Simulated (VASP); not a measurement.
# YPt3: cell size against the level of theory

Aim: relax YPt3 at several levels and hold each cell against experiment. The levels: PBEsol, LDA, PBE, r2SCAN and PBEsol + D3(BJ). LASPH is on for some levels and off for others; the table marks which. The start is a cell from a database of measured crystal structures.

Method: PBEsol; plane waves and PAW (Pt, Y_sv), in the first sound run; inputs show where later runs differ, in VASP 6.6.1.

## 1. Starting point

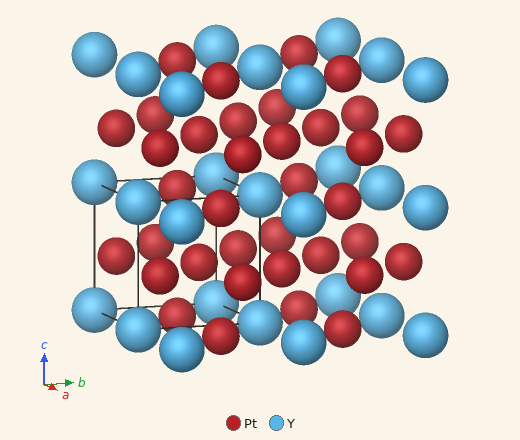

The starting structure, seen slightly off an axis (platinum red, yttrium blue). 2×2×2 cells are drawn. Some periodic images of atoms are drawn too.

Coordinates:

```xyz
4
Lattice="4.0690 0.0000 0.0000 0.0000 4.0690 0.0000 0.0000 0.0000 4.0690" Properties=species:S:1:pos:R:3 pbc="T T T"
Pt    2.0345    2.0345    0.0000
Pt    2.0345    0.0000    2.0345
Pt    0.0000    2.0345    2.0345
Y     0.0000    0.0000    0.0000
```

## 2. Relaxation with PBEsol

Properties are meant for the cell that this level of theory prefers, so cell and atoms are relaxed first (ISIF = 3) until forces and stress are small; EDIFFG sets the threshold. PBEsol restores the gradient expansion of exchange and is tuned for the cells of solids.

INCAR reads:

```
SYSTEM = YPt3
PREC = Accurate
ENCUT = 520
EDIFF = 1E-06
NELM = 100
ISMEAR = -1
SIGMA = 0.05
LREAL = .FALSE.
ALGO = Normal
GGA = PS
NBANDS = 26
LORBIT = 11
LWAVE = .FALSE.
LCHARG = .FALSE.
KPAR = 2
IBRION = 2
NSW = 60
ISIF = 3
EDIFFG = -0.01
```

POSCAR reads:

```
YPt3
1.0
    4.0690000000      0.0000000000      0.0000000000
    0.0000000000      4.0690000000      0.0000000000
    0.0000000000      0.0000000000      4.0690000000
Pt Y
3 1
Direct
    0.5000000000      0.5000000000      0.0000000000
    0.5000000000      0.0000000000      0.5000000000
    0.0000000000      0.5000000000      0.5000000000
    0.0000000000      0.0000000000      0.0000000000
```

KPOINTS reads:

```
Automatic mesh
0
Gamma
6 6 6
0 0 0
```

The projector-augmented-wave data sets are Pt and Y_sv (PBE family, release 64).

Started as:

```sh
mpirun -np 2 vasp_std
```

The log of the run:

```text
[banner, memory and clock lines left out]
running    2 mpi-ranks, on    1 nodes
 distrk:  each k-point on    1 cores,    2 groups
 distr:  one band on    1 cores,    1 groups

 POSCAR found type information on POSCAR PtY
 POSCAR found :  2 types and       4 ions
|                                                                             |
|               ----> ADVICE to this user running VASP <----                  |
|                                                                             |
|     You enforced a specific xc type in the INCAR file but a different       |
|     [... a line on the potential file left out ...]
|     I HOPE YOU KNOW WHAT YOU ARE DOING!                                     |
|                                                                             |

 LDA part: xc-table for (Slater+PW92), standard interpolation
 POSCAR, INCAR and KPOINTS ok, starting setup
 FFT: planning ... GRIDC
 FFT: planning ... GRID_SOFT
 FFT: planning ... GRID
 WAVECAR not read
 entering main loop
       N       E                     dE             d eps       ncg     rms          rms(c)
DAV:   1     0.234914934233E+03    0.23491E+03   -0.21441E+04  1040   0.154E+03
DAV:   2    -0.227703249243E+02   -0.25769E+03   -0.25028E+03  1208   0.338E+02
DAV:   3    -0.332377257257E+02   -0.10467E+02   -0.10293E+02  1382   0.561E+01
DAV:   4    -0.334929483873E+02   -0.25522E+00   -0.25472E+00  1306   0.809E+00
DAV:   5    -0.334987618263E+02   -0.58134E-02   -0.58124E-02  1330   0.110E+00    0.533E+01
DAV:   6    -0.319602910186E+02    0.15385E+01   -0.70609E+00  1194   0.150E+01    0.225E+01
DAV:   7    -0.317520575005E+02    0.20823E+00   -0.87563E-01  1134   0.500E+00    0.129E+01
DAV:   8    -0.317220443819E+02    0.30013E-01   -0.25519E-01  1300   0.309E+00    0.224E+00
DAV:   9    -0.317169569487E+02    0.50874E-02   -0.44661E-02  1104   0.124E+00    0.160E+00
DAV:  10    -0.317164192216E+02    0.53773E-03   -0.33334E-03  1134   0.338E-01    0.120E-01
DAV:  11    -0.317164379461E+02   -0.18724E-04   -0.15494E-04  1162   0.898E-02    0.103E-01
DAV:  12    -0.317164341444E+02    0.38018E-05   -0.17576E-05  1210   0.254E-02    0.570E-03
DAV:  13    -0.317164340896E+02    0.54786E-07   -0.15733E-06   938   0.590E-03
   1 F= -.31716434E+02 E0= -.31703507E+02  d E =-.317164E+02
 curvature:   0.00 expect dE= 0.000E+00 dE for cont linesearch  0.000E+00
 trial: gam= 0.00000 g(F)=  0.000E+00 g(S)=  0.105E-01 ort = 0.000E+00 (trialstep = 0.100E+01)
 search vector abs. value=  0.105E-01
 bond charge predicted
       N       E                     dE             d eps       ncg     rms          rms(c)
DAV:   1    -0.318628063191E+02   -0.14637E+00   -0.30145E+00  1040   0.125E+01    0.438E+00
DAV:   2    -0.317288402713E+02    0.13397E+00   -0.82539E-01  1184   0.527E+00    0.141E+00
DAV:   3    -0.317125999081E+02    0.16240E-01   -0.40454E-02  1298   0.115E+00    0.516E-01
DAV:   4    -0.317098940036E+02    0.27059E-02   -0.26543E-02  1482   0.709E-01    0.685E-01
DAV:   5    -0.317104249414E+02   -0.53094E-03   -0.16713E-03  1176   0.219E-01    0.335E-01
DAV:   6    -0.317110555463E+02   -0.63060E-03   -0.13027E-03  1642   0.114E-01    0.112E-01
DAV:   7    -0.317111048546E+02   -0.49308E-04   -0.74395E-05  1136   0.459E-02    0.726E-02
DAV:   8    -0.317111419816E+02   -0.37127E-04   -0.60017E-05  1452   0.414E-02    0.157E-02
DAV:   9    -0.317111419927E+02   -0.11120E-07   -0.94834E-07   738   0.549E-03
   2 F= -.31711142E+02 E0= -.31698622E+02  d E =0.529210E-02
 trial-energy change:    0.005292  1 .order    0.005472   -0.010500    0.021444
 step:   0.3362(harm=  0.3287)  dis= 0.00000  next Energy=   -31.718206 (dE=-0.177E-02)
 bond charge predicted
       N       E                     dE             d eps       ncg     rms          rms(c)
DAV:   1    -0.317862182759E+02   -0.75076E-01   -0.13244E+00  1040   0.833E+00    0.312E+00
DAV:   2    -0.317269323703E+02    0.59286E-01   -0.37959E-01  1210   0.358E+00    0.115E+00
DAV:   3    -0.317189903584E+02    0.79420E-02   -0.20074E-02  1306   0.812E-01    0.403E-01
DAV:   4    -0.317177392116E+02    0.12511E-02   -0.15103E-02  1482   0.516E-01    0.464E-01
DAV:   5    -0.317178561491E+02   -0.11694E-03   -0.69948E-04  1186   0.139E-01    0.287E-01
DAV:   6    -0.317181926536E+02   -0.33650E-03   -0.32149E-04  1726   0.675E-02    0.600E-02
DAV:   7    -0.317182213887E+02   -0.28735E-04   -0.48838E-05  1340   0.356E-02    0.244E-02
DAV:   8    -0.317182236875E+02   -0.22988E-05   -0.89731E-06  1482   0.121E-02    0.449E-03
DAV:   9    -0.317182235841E+02    0.10339E-06   -0.38981E-07   608   0.320E-03
   3 F= -.31718224E+02 E0= -.31705439E+02  d E =-.178949E-02
 curvature:  -0.16 expect dE=-0.201E-07 dE for cont linesearch -0.201E-07
 trial: gam=-0.00340 g(F)=  0.413E-63 g(S)=  0.122E-06 ort = 0.358E-04 (trialstep = 0.867E+00)
 search vector abs. value=  0.101E-09
 reached required accuracy - stopping structural energy minimisation
```

Elapsed: 28 s, on 2 MPI ranks of AMD EPYC 9R14 (Zen 4), shared host; peak memory 0.34 GiB.

Lines that name or quote the potential files are left out of all logs, and their timing lines are given in words.

From OUTCAR (step 2):

```text
ion  position               nearest neighbor table
   1  0.500  0.500  0.000-   2 2.88   3 2.88   4 2.88   2 2.88   3 2.88   2 2.88   4 2.88   2 2.88
                             3 2.88   4 2.88   3 2.88   4 2.88
   2  0.500  0.000  0.500-   1 2.88   3 2.88   4 2.88   1 2.88   4 2.88   1 2.88   3 2.88   1 2.88
                             3 2.88   4 2.88   4 2.88   3 2.88
   3  0.000  0.500  0.500-   1 2.88   2 2.88   4 2.88   1 2.88   4 2.88   2 2.88   4 2.88   4 2.88
                             1 2.88   2 2.88   1 2.88   2 2.88
   4  0.000  0.000  0.000-   1 2.88   2 2.88   3 2.88   2 2.88   3 2.88   1 2.88   3 2.88   3 2.88
                             1 2.88   2 2.88   2 2.88   1 2.88

  LATTYP: Found a simple cubic cell.
 ALAT       =     4.0690000000

 Subroutine GETGRP returns: Found 48 space group operations
 (whereof 48 operations were pure point group operations)

The static configuration has the point symmetry O_h .

 Found     20 irreducible k-points:

   k-points           NKPTS =     20   k-points in BZ     NKDIM =     20   number of bands    NBANDS=     26

   dimension x,y,z NGX =    30 NGY =   30 NGZ =   30
   dimension x,y,z NGXF=    60 NGYF=   60 NGZF=   60

   ENCUT  =  520.0 eV  38.22 Ry    6.18 a.u.   7.57  7.57  7.57*2*pi/ulx,y,z

   NELECT =      41.0000    total number of electrons

 k-points in reciprocal lattice and weights: Automatic mesh
   0.00000000  0.00000000  0.00000000       0.005
   0.16666667  0.00000000  0.00000000       0.028
   0.33333333  0.00000000  0.00000000       0.028
   0.50000000  0.00000000  0.00000000       0.014
   0.16666667  0.16666667  0.00000000       0.056
   0.33333333  0.16666667  0.00000000       0.111
   0.50000000  0.16666667  0.00000000       0.056
   0.33333333  0.33333333  0.00000000       0.056
   0.50000000  0.33333333  0.00000000       0.056
[...]
0.50000000  0.50000000  0.33333333       0.028
   0.50000000  0.50000000  0.50000000       0.005

 average (electrostatic) potential at core
       1 -64.8026       2 -64.8026       3 -64.8026       4 -30.2663

 E-fermi :   8.6133

 k-point     1 :       0.0000    0.0000    0.0000
  band No.  band energies     occupation
    ...
     13       6.0397      2.00000
     14       6.0397      2.00000
     15       7.6940      2.00000
     16       7.6940      2.00000
     17       8.5816      1.30646
     18       9.0590      0.00027
     19       9.0590      0.00027
     20       9.0590      0.00027
     21      11.5350      0.00000
     22      11.5350      0.00000
    ...

 k-point     2 :       0.1667    0.0000    0.0000
  band No.  band energies     occupation
    ...
     15       7.4499      2.00000
     16       7.7069      2.00000
     17       8.1666      1.99974
     18       8.1666      1.99974
     19       8.3049      1.99582
     20       9.0598      0.00026
     21       9.6287      0.00000
     22      11.8253      0.00000
     23      11.8253      0.00000
     24      12.6472      0.00000
    ...

 k-point     3 :       0.3333    0.0000    0.0000
  band No.  band energies     occupation
    ...
     16       6.9137      2.00000
     17       6.9137      2.00000
     18       7.3468      2.00000
     19       7.3618      2.00000
     20       7.9001      2.00000
     21       9.0614      0.00026
     22      11.3564      0.00000
     23      11.3564      0.00000
     24      12.3436      0.00000
     25      13.3450      0.00000
    ...

  Total       -0.0018389     -0.0018389     -0.0018389      0.0000000      0.0000000     -0.0000000
  in kB       -0.0440210     -0.0440210     -0.0440210      0.0000000      0.0000000     -0.0000000
  external PRESSURE =      -0.0440210 kB  Pullay stress =       0.0000000 kB

  energy-cutoff  :      520.00
  volume of cell :       66.93
      direct lattice vectors                 reciprocal lattice vectors
     4.060111172 -0.000000000 -0.000000000     0.246298675  0.000000000  0.000000000
    -0.000000000  4.060111172  0.000000000     0.000000000  0.246298675  0.000000000
    -0.000000000 -0.000000000  4.060111172     0.000000000 -0.000000000  0.246298675

 POSITION                                       TOTAL-FORCE (eV/Angst)
 -----------------------------------------------------------------------------------
      2.03006      2.03006      0.00000         0.000000      0.000000      0.000000
      2.03006     -0.00000      2.03006         0.000000     -0.000000      0.000000
     -0.00000      2.03006      2.03006        -0.000000      0.000000      0.000000
      0.00000      0.00000      0.00000         0.000000      0.000000      0.000000
 -----------------------------------------------------------------------------------
    total drift:                                0.000000      0.000000     -0.000000

  FREE ENERGIE OF THE ION-ELECTRON SYSTEM (eV)
  ---------------------------------------------------
  free  energy   TOTEN  =       -31.7182235841 eV

  energy  without entropy=      -31.6926552644  energy(sigma->0) =      -31.70543942

 reached required accuracy - stopping structural energy minimisation

 total charge
# of ion       s       p       d       f       tot
--------------------------------------------------
    1        0.683   0.520   8.095   0.000   9.298
    2        0.683   0.520   8.095   0.000   9.298
    3        0.683   0.520   8.095   0.000   9.298
    4        2.268   6.544   1.231   0.115  10.158
--------------------------------------------------
tot          4.317   8.104  25.517   0.115  38.053

[... 3 further parts left out ...]
```

CONTCAR:

```
YPt3
   1.00000000000000
     4.0601111715361560   -0.0000000000000000   -0.0000000000000000
    -0.0000000000000000    4.0601111715361560    0.0000000000000000
    -0.0000000000000000   -0.0000000000000000    4.0601111715361560
  Pt              Y
     3     1
Direct
     0.5000000000000000    0.5000000000000000    0.0000000000000000
     0.5000000000000000    0.0000000000000000    0.5000000000000000
     0.0000000000000000    0.5000000000000000    0.5000000000000000
     0.0000000000000000    0.0000000000000000    0.0000000000000000
```

This run has no spin polarisation. Its electron count is odd, so without a moment it is a metal by construction. The k-mesh is coarse for a metal. The PAW data sets were made with PBE, which is usual practice but a small mismatch for other functionals. The run keeps the 48 symmetry operations of its start, so it cannot find a distortion of lower symmetry.

The steps of the relaxation:

```csv
step,energy less that of the first step (eV),largest force (eV/Å),pressure (GPa),volume (Å³)
1,0.0000,0.0000,-1.28,67.37
2,0.0053,0.0000,2.67,66.06
3,-0.0018,0.0000,0.00,66.93
```

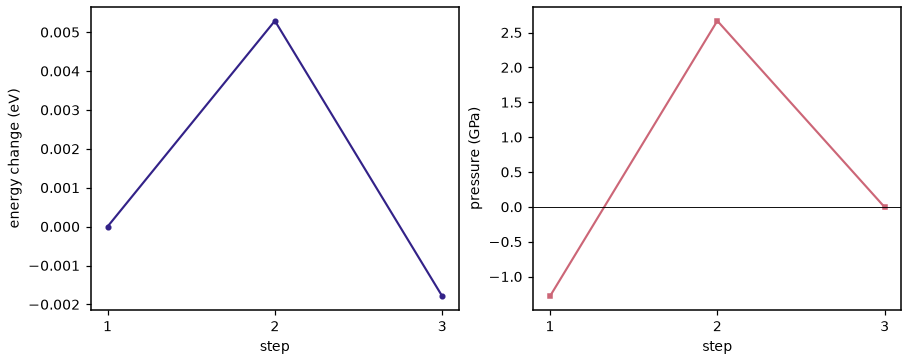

Energy and pressure along the relaxation.

```csv
"conventional cell, symmetrised",before,after,change
a (Å),4.069,4.060,-0.2 %
b (Å),4.069,4.060,-0.2 %
c (Å),4.069,4.060,-0.2 %
volume (Å³/atom),16.84,16.73,-0.7 %
```

Final coordinates:

```xyz
4
Lattice="4.0601 0.0000 0.0000 0.0000 4.0601 0.0000 0.0000 0.0000 4.0601" Properties=species:S:1:pos:R:3 pbc="T T T"
Pt    2.0301    2.0301    0.0000
Pt    2.0301    0.0000    2.0301
Pt    0.0000    2.0301    2.0301
Y     0.0000    0.0000    0.0000
```

Numbers from this step:

```yaml
electrons: 41
bands: 26
irreducible_k_points: 20
symmetry_operations: 48
free_energy_toten: -31.72 eV
energy_at_zero_smearing: -31.71 eV
fermi_energy: 8.613 eV
pressure: -0.004402 GPa
metallic: yes
scf_cycles_over_all_ionic_steps: 31
```

It ends with forces that vanish by symmetry and a pressure of 0.00 GPa. The volume lies -0.7 % from that of the database's start, which holds the thermal and zero-point expansion of its experiment. The conventional cell has a = 4.060 Å.

[end of part 1 of 3]

[Lines on the potential files, build, host, timing and source positions are cut from VASP's logs without a mark.]

[Logs are printed without paths, hosts, clocks, repeated set-up lines and the standing remarks that a program may print on its own settings, such as how far it seeks lower states.]

[Hosts, paths, dates, database ids (printed as entryN), source tags and the programs' standing remarks are cut or masked in the printed files.]

[A measured line is paired with the nearest computed mode of its activity, which favours agreement.]

[In band tables of VASP the shares of atoms and orbitals are scaled to a sum of 1 inside the atoms' spheres.]
